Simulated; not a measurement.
```
Al N
1.0
     3.24200    0.00000    0.00000
    -1.62100    2.80765    0.00000
     0.00000    0.00000    4.18140
Al N
2 2
Direct
  0.33333 0.66667 0.75000
  0.66667 0.33333 0.25000
  0.33333 0.66667 0.25000
  0.66667 0.33333 0.75000
```

Space group P6₃/mmc; a structure from a database of computed crystals, not necessarily the ambient phase; computed pressure about 7 GPa in this cell; PAW files of the earlier set (soft_1).

Method: DFT PBEsol, scalar-relativistic, plane waves, PAW.

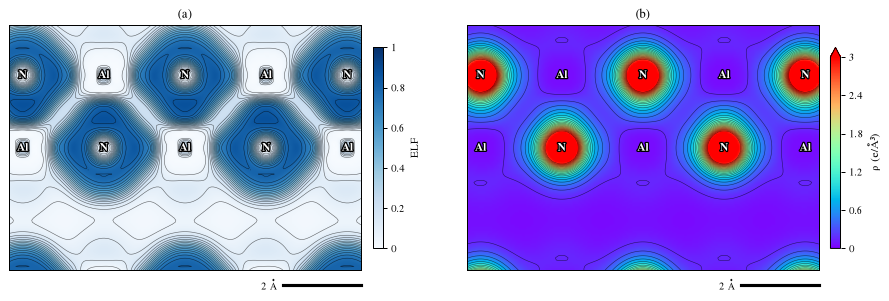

AlN. (a) ELF; (b) valence charge density (pseudo) on the (110) plane of the conventional cell.

In a PAW calculation such maps are meaningful between the atoms, not at the nuclei.

**What do the fields say about this system?**

- The plane passes through Al and N nuclei.
- Al–N (1.87 Å): the density is about 0.7 e/Å³ at the midpoint; the ELF peaks at about 0.85 in the valence shell of N, 0.7 Å from its nucleus, and is about 0.85 at the midpoint.
- Al–N (2.09 Å): the density is about 0.46 e/Å³ at the midpoint; the ELF peaks at about 0.85 in the valence shell of N, 0.8 Å from its nucleus, and is about 0.75 at the midpoint.
- Between the atoms the lowest density in this plane is 0.04 e/Å³.

Cost: the PBEsol single point behind this (4 atoms in its input) took 0.86 s (wall time) on one thread of AMD EPYC 9R45 (Zen 5), with a peak memory of 0.37 GiB. Command: `dft run input.yaml --threads 1 --pin off --max-ram 2048MiB --backend cpu --events-out ev --progress --plain --runs-dir out`. The host was shared with other jobs. The program was a development build.
